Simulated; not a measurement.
Geometry relaxation of W$_{4}$O (part 1 of 2)

- system: W$_{4}$O (slab, 5 atoms in the cell)
- method: DFT PBE, scalar-relativistic, plane waves, PAW, PAW set soft_1, no spin polarisation

The structure derives from an entry of the Crystallography Open Database. The input holds or restrains some coordinates. Forces given for the steps count only the free coordinates. Figures and captions count atoms from 1; the log counts them from 0 in places.

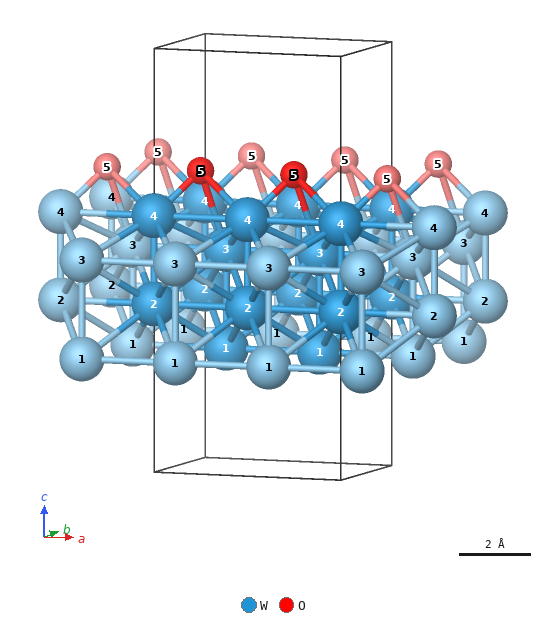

The input geometry (ball-and-stick view of the 2 × 1 repeat of the cell, with the vacuum cut short, seen slightly off an axis; neighbours outside the cell are drawn fainter; atoms are numbered from 1 in the order of the input). An atom can appear more than once, as a periodic image.

### The input
```yaml
crystal:
  lattice:
    - [2.8547213223, 0.0, 0.0]
    - [0.0, 4.0371856107, 0.0]
    - [0.0, 0.0, 19.4570327473]
  atoms:
    - { symbol: W, position: [0.5, 0.5, 0.2055811928] }
    - { symbol: W, position: [0.0, 0.0, 0.2789408195] }
    - { symbol: W, position: [0.5, 0.5, 0.351392669] }
    - { symbol: W, position: [0.0, 0.0, 0.4089540708] }
    - { symbol: O, position: [0.3333333333, 0.3, 0.4706284286] }
basis:
  ecutwfc: 420
kpoints:
  mp_grid: { grid: [9, 7, 1] }
hamiltonian:
  xc: pbe
  pseudopotentials: { kind: paw, paw: { folder: soft_1 } }
scf:
  occupations: { method: gaussian, width: 0.1 }
output:
  forces: true
  eigenvalues: true
  write_density: true
  write_potential: true
  elf: true
  volumetric_format: npy
relax:
  adjacent_minimum: "off"
  f_tol: 0.025
  max_steps: 16
  constraints: [{ sites: [0, 1, 2, 3] }, { sites: [4], fix: xy }]
efield:
  axis: 3
  dipole_correction: true
  ramp_width: 0.04
```

Launched with:
```bash
dft run input.yaml --threads 2 --pin off --max-ram 6144MiB --backend cpu --events-out ev --progress --plain --runs-dir out
```

### The program's output
```
Engine: dft, aarch64-unknown-linux-gnu
Pseudopotentials: kind: paw
Pseudopotential: W, paw, valence charge 14, recommended cutoff 420 eV (normal), [file]
Pseudopotential: O, paw, valence charge 6, recommended cutoff 420 eV (normal), [file]
Functional definition: PBE
  parameter kappa = 0.804
  parameter beta = 0.06672455060314922
  exchange = pbe_x(kappa = kappa, mu = beta*pi^2/3)
  correlation = pbe_c(beta = beta)
Crystal: 5 atoms, lattice volume = 224.243 Å³
Basis set: ecut = 420 eV, 4409 PW (Γ), exchange–correlation on 40×54×270 points (8 copies of the dense FFT grid, shifted against one another)
Bands: 38, of which v1, the nominal top of the filled ones, is band 31 counted from 1 (30 counted from 0)
Symmetry: 1 space group operations
Space group: P1 (ITA 1), of the structure as read, at distance tolerance 6.1e-5 Å
k-points: 32 of 63 (time reversal used)
Non-local potential: W, projectors of the file, l = 0: 3, l = 1: 2, l = 2: 2, l = 3: 1
Non-local potential: O, projectors of the file, l = 0: 2, l = 1: 2, l = 2: 1
PAW form: soft (Blöchl's): semilocal exchange-correlation on the pseudo side does not see the compensation charge
PAW one-centre angular grid: W, 590 points (default); XC on 64 Gauss nodes
PAW one-centre angular grid: O, 110 points (default); XC on 64 Gauss nodes
Initial density: superposition of atomic densities (neutral atoms: chi_scale 0, normalization atom)
Initial wavefunctions: pseudopotential atomic-orbital guess
Functional: x = pbe(κ = 0.804, μ = 0.2195149727645171), c = pbe(β = 0.06672455060314922)
SCF iter   1: F=—  HF=-42109.304761 eV  |F-HF|=—  |Δ(HF+E_count)|=         —  Δρ=6.49e-2  dr2=4.10e1  ethr=3.10e-3  p=-0.000 e·Å  D=-4.83e-8 V/Å  ΔV_dip=0.00 eV  dr2_dipole=9.71e0  V_vac-E_F(+/−)=7.20/7.20 eV  ⟨swp⟩=8.6  Hψ=6091  notcnv=0
efield: sawtooth ramp at fractional position 0.8181 (placed from the atoms, in the widest stretch of the axis that holds none; the zero of the levels goes with the place), width 0.0400; the density the first Hamiltonian is built on has a dipole p = -0.000 e·Å; the dipole correction subtracts the counter field D = -4.83e-8 V/Å, which shifts the + side's vacuum level by +0.00 eV against the − side's; the planar-averaged density in the ramp window peaks in size at 7.7e-7 e/Å³
preconditioner: auto → LDOS  [metal: Δε(μ)=0.054 eV  Ē_g=6.375 eV  σ=0.100 eV  W_gap=0.30  n_scr=32 (ndim 8)  ℏωp=13.6 eV  f_vac=0.576  D(μ)=3.37/eV (n_scr^D=16)  β→1.0]
SCF iter   2: F=—  HF=-42110.914126 eV  |F-HF|=—  |Δ(HF+E_count)|=    1.61e0  Δρ=8.44e-2  dr2=1.04e2  ethr=3.10e-3  p=-0.321 e·Å  D=-2.59e-1 V/Å  ΔV_dip=5.04 eV  dr2_dipole=3.07e1  V_vac-E_F(+/−)=5.94/0.90 eV  ⟨swp⟩=6.2  Hψ=3804  notcnv=0  defer=59  recentre
SCF iter   3: F=—  HF=-42105.564166 eV  |F-HF|=—  |Δ(HF+E_count)|=    5.35e0  Δρ=2.14e-2  dr2=5.72e0  ethr=3.10e-3  p=-0.070 e·Å  D=-5.62e-2 V/Å  ΔV_dip=1.09 eV  dr2_dipole=1.91e0  V_vac-E_F(+/−)=6.41/5.31 eV  ⟨swp⟩=4.8  Hψ=3557  notcnv=0  defer=43
SCF iter   4: F=—  HF=-42105.188560 eV  |F-HF|=—  |Δ(HF+E_count)|=   3.76e-1  Δρ=6.46e-3  dr2=4.65e-1  ethr=3.10e-3  p=-0.143 e·Å  D=-1.15e-1 V/Å  ΔV_dip=2.25 eV  dr2_dipole=1.46e-1  V_vac-E_F(+/−)=6.51/4.27 eV  ⟨swp⟩=2.6  Hψ=1858  notcnv=0  defer=51
SCF iter   5: F=—  HF=-42105.178029 eV  |F-HF|=—  |Δ(HF+E_count)|=   1.05e-2  Δρ=4.84e-3  dr2=4.26e-1  ethr=7.50e-4  p=-0.149 e·Å  D=-1.20e-1 V/Å  ΔV_dip=2.34 eV  dr2_dipole=1.39e-1  V_vac-E_F(+/−)=6.39/4.05 eV  ⟨swp⟩=2.1  Hψ=1742  notcnv=0  defer=52
SCF iter   6: F=—  HF=-42105.161979 eV  |F-HF|=—  |Δ(HF+E_count)|=   1.60e-2  Δρ=1.38e-3  dr2=6.89e-3  ethr=6.87e-4  p=-0.138 e·Å  D=-1.11e-1 V/Å  ΔV_dip=2.16 eV  dr2_dipole=1.92e-3  V_vac-E_F(+/−)=6.28/4.12 eV  ⟨swp⟩=1.0  Hψ=1165  notcnv=0  defer=52
SCF iter   7: F=—  HF=-42105.164652 eV  |F-HF|=—  |Δ(HF+E_count)|=   2.67e-3  Δρ=7.22e-4  dr2=1.86e-3  ethr=1.11e-5  p=-0.136 e·Å  D=-1.10e-1 V/Å  ΔV_dip=2.13 eV  dr2_dipole=3.05e-4  V_vac-E_F(+/−)=6.28/4.14 eV  ⟨swp⟩=2.8  Hψ=1874  notcnv=0  defer=52
SCF iter   8: F=—  HF=-42105.165102 eV  |F-HF|=—  |Δ(HF+E_count)|=   4.51e-4  Δρ=3.83e-4  dr2=2.64e-4  ethr=3.01e-6  p=-0.137 e·Å  D=-1.10e-1 V/Å  ΔV_dip=2.15 eV  dr2_dipole=1.42e-5  V_vac-E_F(+/−)=6.28/4.13 eV  ⟨swp⟩=2.0  Hψ=1537  notcnv=0  defer=52
SCF iter   9: F=—  HF=-42105.165250 eV  |F-HF|=—  |Δ(HF+E_count)|=   1.47e-4  Δρ=1.91e-4  dr2=7.07e-5  ethr=4.26e-7  p=-0.137 e·Å  D=-1.11e-1 V/Å  ΔV_dip=2.15 eV  dr2_dipole=5.75e-8  V_vac-E_F(+/−)=6.28/4.12 eV  ⟨swp⟩=2.0  Hψ=1581  notcnv=0  defer=52
SCF iter  10: F=—  HF=-42105.165304 eV  |F-HF|=—  |Δ(HF+E_count)|=   5.45e-5  Δρ=6.89e-5  dr2=1.86e-5  ethr=1.14e-7  p=-0.138 e·Å  D=-1.11e-1 V/Å  ΔV_dip=2.16 eV  dr2_dipole=1.77e-6  V_vac-E_F(+/−)=6.28/4.11 eV  ⟨swp⟩=2.0  Hψ=1828  notcnv=0  defer=52
SCF iter  11: F=-42105.165309 eV  HF=-42105.165309 eV  |F-HF|=1.55e-7  |Δ(HF+E_count)|=   4.87e-6  Δρ=2.25e-5  dr2=1.22e-6  ethr=2.52e-8  p=-0.138 e·Å  D=-1.11e-1 V/Å  ΔV_dip=2.17 eV  dr2_dipole=1.50e-7  V_vac-E_F(+/−)=6.28/4.11 eV  ⟨swp⟩=23.6  Hψ=12887  notcnv=0
SCF 1 converged in 11 iterations: F = -42105.165309 eV  dr2 = 1.22e-6
  greatest PAW one-centre occupation: 0.999 electrons in one spin orbital (limit 2), on the W atom at site 3 (counted from 0), in its partial waves of l = 0
relax step   1: F+E_penalty+E_count = -42105.16530910 eV  Δ(F+E_penalty+E_count) = +0.000e0 eV  max|allowed force component| = 2.394e0 eV/Å  Δτ_max = 0.0000 Å  (11 SCF iters, dr2 threshold 1.56e-5 eV, accepted)
Initial density: handed on by an earlier stage of this run
Initial wavefunctions: those handed on with the density
iter 1 solved again at ethr=3.91e-4 eV; its pass at ethr=3.10e-3 eV (dr2=2.42e-1 eV) is discarded
SCF iter   1: F=—  HF=-42105.474491 eV  |F-HF|=—  |Δ(HF+E_count)|=         —  Δρ=1.03e-2  dr2=2.21e-1  ethr=3.91e-4  p=-0.138 e·Å  D=-1.11e-1 V/Å  ΔV_dip=2.17 eV  dr2_dipole=6.06e-2  V_vac-E_F(+/−)=6.27/4.10 eV  ⟨swp⟩=2.0  Hψ=4633  notcnv=0  defer=49
efield: sawtooth ramp at fractional position 0.8181 (handed on by an earlier solve), width 0.0400; the density the first Hamiltonian is built on has a dipole p = -0.138 e·Å; the dipole correction subtracts the counter field D = -1.11e-1 V/Å, which shifts the + side's vacuum level by +2.17 eV against the − side's; the planar-averaged density in the ramp window peaks in size at 1.7e-6 e/Å³
preconditioner: auto → LDOS  [metal: Δε(μ)=0.036 eV  Ē_g=5.789 eV  σ=0.100 eV  W_gap=0.20  n_scr=32 (ndim 8)  ℏωp=13.6 eV  f_vac=0.593  D(μ)=4.04/eV (n_scr^D=20)  β→1.0]
SCF iter   2: F=—  HF=-42105.455981 eV  |F-HF|=—  |Δ(HF+E_count)|=   1.85e-2  Δρ=7.79e-3  dr2=1.72e-1  ethr=3.57e-4  p=-0.040 e·Å  D=-3.20e-2 V/Å  ΔV_dip=0.62 eV  dr2_dipole=2.78e-2  V_vac-E_F(+/−)=4.75/4.13 eV  ⟨swp⟩=3.3  Hψ=2463  notcnv=0  defer=49
SCF iter   3: F=—  HF=-42105.416684 eV  |F-HF|=—  |Δ(HF+E_count)|=   3.93e-2  Δρ=1.70e-3  dr2=1.08e-2  ethr=2.78e-4  p=-0.082 e·Å  D=-6.64e-2 V/Å  ΔV_dip=1.29 eV  dr2_dipole=8.34e-4  V_vac-E_F(+/−)=5.41/4.12 eV  ⟨swp⟩=2.6  Hψ=1886  notcnv=0  defer=49
SCF iter   4: F=—  HF=-42105.414724 eV  |F-HF|=—  |Δ(HF+E_count)|=   1.96e-3  Δρ=3.08e-4  dr2=3.84e-4  ethr=1.74e-5  p=-0.079 e·Å  D=-6.41e-2 V/Å  ΔV_dip=1.25 eV  dr2_dipole=4.97e-6  V_vac-E_F(+/−)=5.36/4.12 eV  ⟨swp⟩=2.9  Hψ=2022  notcnv=0  defer=50
SCF iter   5: F=—  HF=-42105.414681 eV  |F-HF|=—  |Δ(HF+E_count)|=   4.34e-5  Δρ=1.02e-4  dr2=1.59e-5  ethr=1.61e-7  p=-0.079 e·Å  D=-6.38e-2 V/Å  ΔV_dip=1.24 eV  dr2_dipole=4.79e-7  V_vac-E_F(+/−)=5.36/4.11 eV  ⟨swp⟩=21.6  Hψ=13947  notcnv=0
SCF iter   6: F=-42105.414687 eV  HF=-42105.414686 eV  |F-HF|=1.51e-6  |Δ(HF+E_count)|=   5.28e-6  Δρ=3.58e-5  dr2=2.98e-6  ethr=2.56e-8  p=-0.079 e·Å  D=-6.36e-2 V/Å  ΔV_dip=1.24 eV  dr2_dipole=3.46e-9  V_vac-E_F(+/−)=5.35/4.11 eV  ⟨swp⟩=14.0  Hψ=11309  notcnv=0
SCF 2 converged in 6 iterations: F = -42105.414687 eV  dr2 = 2.98e-6
  Residual-converged pass: ⟨swp⟩=1.0  Hψ=1345  notcnv=0  max |occ|·‖R‖ = 7.1e-9 eV (tolerance 1.0e-8 eV)  dr2=2.98e-6  dr2_onsite=1.28e-8  max |Δocc| = 1.1e-10
relax step   2: F+E_penalty+E_count = -42105.41468730 eV  Δ(F+E_penalty+E_count) = -2.494e-1 eV  max|allowed force component| = 6.148e-2 eV/Å  Δτ_max = 0.1918 Å  (6 SCF iters, dr2 threshold 1.00e-4 eV, accepted)
iter 1 solved again at ethr=4.83e-9 eV; its pass at ethr=3.10e-3 eV (dr2=3.00e-6 eV) is discarded
SCF iter   1: F=—  HF=-42105.414685 eV  |F-HF|=—  |Δ(HF+E_count)|=         —  Δρ=3.58e-5  dr2=2.99e-6  ethr=4.83e-9  p=-0.079 e·Å  D=-6.36e-2 V/Å  ΔV_dip=1.24 eV  dr2_dipole=3.58e-9  V_vac-E_F(+/−)=5.35/4.11 eV  ⟨swp⟩=1.0  Hψ=3200  notcnv=0
efield: sawtooth ramp at fractional position 0.8181 (handed on by an earlier solve), width 0.0400; the density the first Hamiltonian is built on has a dipole p = -0.079 e·Å; the dipole correction subtracts the counter field D = -6.36e-2 V/Å, which shifts the + side's vacuum level by +1.24 eV against the − side's; the planar-averaged density in the ramp window peaks in size at 1.7e-6 e/Å³
preconditioner: auto → LDOS  [metal: Δε(μ)=0.022 eV  Ē_g=5.793 eV  σ=0.100 eV  W_gap=0.12  n_scr=32 (ndim 8)  ℏωp=13.6 eV  f_vac=0.593  D(μ)=4.03/eV (n_scr^D=20)  β→1.0]
SCF iter   2: F=—  HF=-42105.414688 eV  |F-HF|=—  |Δ(HF+E_count)|=   2.67e-6  Δρ=2.09e-5  dr2=1.53e-6  ethr=4.82e-9  p=-0.079 e·Å  D=-6.37e-2 V/Å  ΔV_dip=1.24 eV  dr2_dipole=1.94e-7  V_vac-E_F(+/−)=5.35/4.11 eV  ⟨swp⟩=2.0  Hψ=1609  notcnv=0
SCF iter   3: F=—  HF=-42105.414689 eV  |F-HF|=—  |Δ(HF+E_count)|=   5.18e-7  Δρ=1.52e-5  dr2=1.11e-6  ethr=2.46e-9  p=-0.079 e·Å  D=-6.36e-2 V/Å  ΔV_dip=1.24 eV  dr2_dipole=2.13e-8  V_vac-E_F(+/−)=5.35/4.11 eV  ⟨swp⟩=2.0  Hψ=1619  notcnv=0
SCF iter   4: F=-42105.414689 eV  HF=-42105.414689 eV  |F-HF|=7.89e-9  |Δ(HF+E_count)|=   3.22e-7  Δρ=4.11e-6  dr2=6.50e-8  ethr=1.61e-10  p=-0.079 e·Å  D=-6.37e-2 V/Å  ΔV_dip=1.24 eV  dr2_dipole=6.50e-9  V_vac-E_F(+/−)=5.35/4.11 eV  ⟨swp⟩=11.0  Hψ=10477  notcnv=0
SCF 3 converged in 4 iterations: F = -42105.414689 eV  dr2 = 6.50e-8
relax step   3: F+E_penalty+E_count = -42105.41468885 eV  Δ(F+E_penalty+E_count) = -1.550e-6 eV  max|allowed force component| = 6.192e-2 eV/Å  Δτ_max = 0.0000 Å  (4 SCF iters, accepted)
SCF iter   1: F=—  HF=-42105.414781 eV  |F-HF|=—  |Δ(HF+E_count)|=         —  Δρ=2.37e-4  dr2=1.75e-4  ethr=1.90e-6  p=-0.079 e·Å  D=-6.37e-2 V/Å  ΔV_dip=1.24 eV  dr2_dipole=6.24e-5  V_vac-E_F(+/−)=5.35/4.11 eV  ⟨swp⟩=2.0  Hψ=2206  notcnv=0
efield: sawtooth ramp at fractional position 0.8181 (handed on by an earlier solve), width 0.0400; the density the first Hamiltonian is built on has a dipole p = -0.079 e·Å; the dipole correction subtracts the counter field D = -6.37e-2 V/Å, which shifts the + side's vacuum level by +1.24 eV against the − side's; the planar-averaged density in the ramp window peaks in size at 1.7e-6 e/Å³
preconditioner: auto → LDOS  [metal: Δε(μ)=0.024 eV  Ē_g=5.799 eV  σ=0.100 eV  W_gap=0.13  n_scr=32 (ndim 8)  ℏωp=13.6 eV  f_vac=0.594  D(μ)=4.02/eV (n_scr^D=20)  β→1.0]
SCF iter   2: F=—  HF=-42105.414763 eV  |F-HF|=—  |Δ(HF+E_count)|=   1.87e-5  Δρ=1.51e-4  dr2=9.45e-5  ethr=2.83e-7  p=-0.077 e·Å  D=-6.18e-2 V/Å  ΔV_dip=1.20 eV  dr2_dipole=2.27e-5  V_vac-E_F(+/−)=5.32/4.11 eV  ⟨swp⟩=3.0  Hψ=2087  notcnv=0
SCF iter   3: F=—  HF=-42105.414823 eV  |F-HF|=—  |Δ(HF+E_count)|=   6.01e-5  Δρ=4.17e-5  dr2=7.44e-6  ethr=1.52e-7  p=-0.078 e·Å  D=-6.26e-2 V/Å  ΔV_dip=1.22 eV  dr2_dipole=7.67e-7  V_vac-E_F(+/−)=5.33/4.11 eV  ⟨swp⟩=2.6  Hψ=1798  notcnv=0
SCF iter   4: F=—  HF=-42105.414822 eV  |F-HF|=—  |Δ(HF+E_count)|=   1.10e-6  Δρ=7.66e-6  dr2=1.72e-7  ethr=1.20e-8  p=-0.078 e·Å  D=-6.25e-2 V/Å  ΔV_dip=1.22 eV  dr2_dipole=1.19e-9  V_vac-E_F(+/−)=5.33/4.11 eV  ⟨swp⟩=2.8  Hψ=1990  notcnv=0
SCF iter   5: F=-42105.414822 eV  HF=-42105.414822 eV  |F-HF|=2.88e-8  |Δ(HF+E_count)|=   5.48e-8  Δρ=2.84e-6  dr2=1.47e-8  ethr=1.61e-10  p=-0.078 e·Å  D=-6.25e-2 V/Å  ΔV_dip=1.22 eV  dr2_dipole=1.08e-9  V_vac-E_F(+/−)=5.33/4.11 eV  ⟨swp⟩=16.0  Hψ=10351  notcnv=0
SCF 4 converged in 5 iterations: F = -42105.414822 eV  dr2 = 1.47e-8
relax step   4: F+E_penalty+E_count = -42105.41482183 eV  Δ(F+E_penalty+E_count) = -1.330e-4 eV  max|allowed force component| = 1.957e-3 eV/Å  Δτ_max = 0.0044 Å  (5 SCF iters, accepted)
```

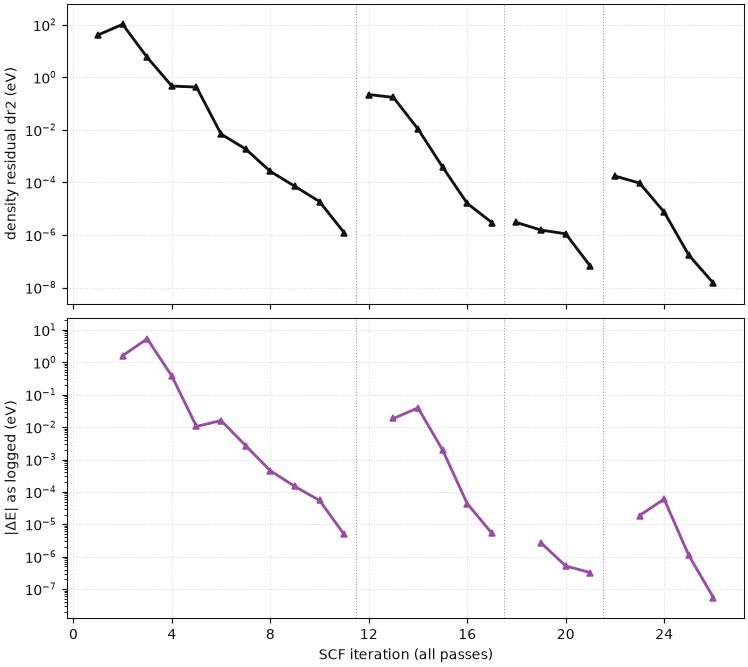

Convergence of the self-consistent field: density residual dr2 and size of the energy change against the SCF iteration. The dotted lines part the SCF passes of the relaxation: geometry steps, rejected trials and re-solves on a re-selected basis. The passes take 11, 6, 4 and 5 iterations.

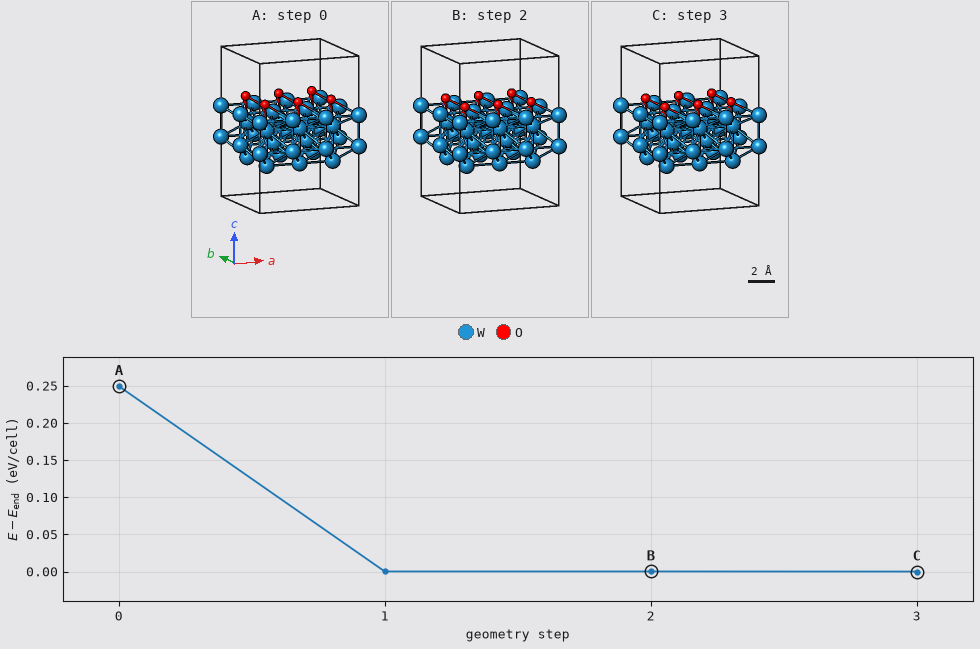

Frames of the restrained relaxation (ball-and-stick view of the 3 × 2 repeat of the cell, with the vacuum cut short, seen slightly off an axis) above the curves, on which the letters mark them (the first geometry is step 0 here and step 1 in the log).

Cost: the PBE relaxation behind this (5 atoms in its input) took 62 s of wall time on 2 threads of Arm Neoverse V1, with a peak memory of 0.54 GiB. The host was shared, and the program was a development build.
